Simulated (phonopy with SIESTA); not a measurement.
# Vibrational modes of SnO

Romarchite (SnO), tetragonal, space group P4/nmm (No. 129). Drawn are two of the zone-centre modes. The arrows give direction and relative size of each atom's displacement. Modes computed with LDA in SIESTA and phonopy by finite displacements in a 1 × 1 × 1 supercell (12 × 12 × 10 k-points for the unit cell).

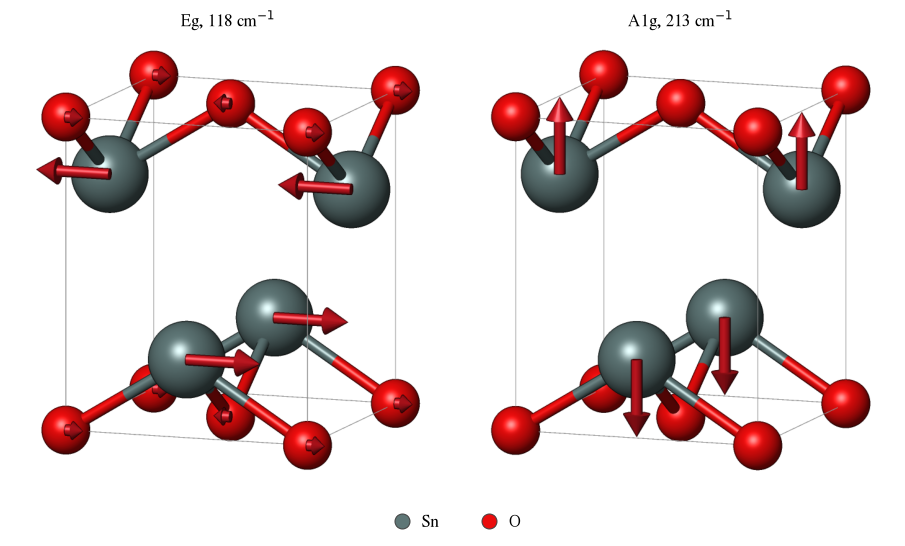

- The Eg mode at 118 cm⁻¹ is twofold, so the motion can also point elsewhere; in it Sn has 99 % of the kinetic energy.
- The A1g mode at 213 cm⁻¹: the O atoms stay at rest and the Sn atoms move.

Cost of the run (SIESTA, forces on displaced supercells, LDA, SnO, 4 atoms, k-mesh 12×12×10, basis DZP, supercell 1×1×1): 99 s of wall time on 4 threads of Intel Xeon Platinum 8559C (Emerald Rapids), shared host.
